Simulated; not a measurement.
# Thermal conductivity of SrCl₂

SrCl₂, cubic, space group Fm3̄m (No. 225), a = 6.995 Å. r²SCAN force constants from the program, at the computed lattice constants; third-order terms from a 2 × 2 × 2 supercell, between atoms up to 3.6 Å apart, 15 × 15 × 15 phonon wavevectors.

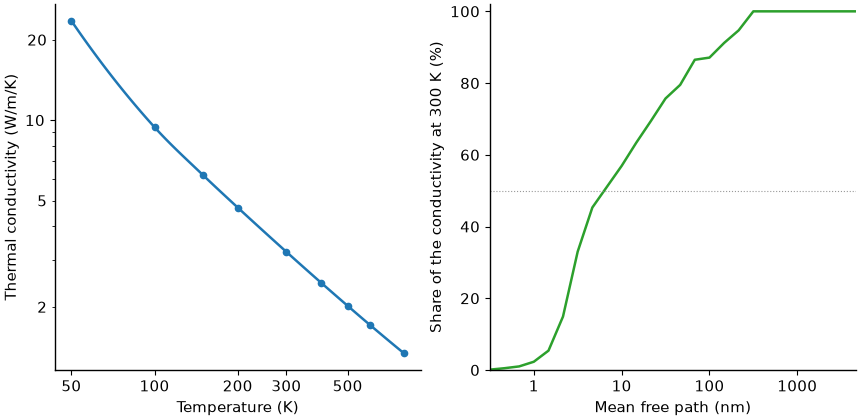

At 300 K the lattice conducts 3.2 W/m/K. From 300 K up the conductivity falls as T to the power −0.89, near but not exactly 1/T. In the relaxation-time approximation half of the heat at 300 K is carried by phonons with mean free paths under 6.2 nm. A film or grain of 6 nm would therefore conduct clearly worse than the bulk. Steps at the longest paths come from the finite mesh of wavevectors. Three-phonon scattering and scattering by natural isotopes are included, solved beyond the relaxation-time approximation. Four-phonon processes, which would lower the values, aren't included, nor are surfaces and defects, which limit real samples at low temperature.

Cost of the run (finite-displacement phonons and thermal conductivity, r2SCAN, SrCl2, 3 atoms in the unit cell, k-mesh 4×4×4, cutoff 500 eV, q-mesh 4×4×4, third-order supercell 2×2×2, dense mesh 15×15×15): 28 min of wall time on 4 threads of Arm Neoverse V1, shared host.
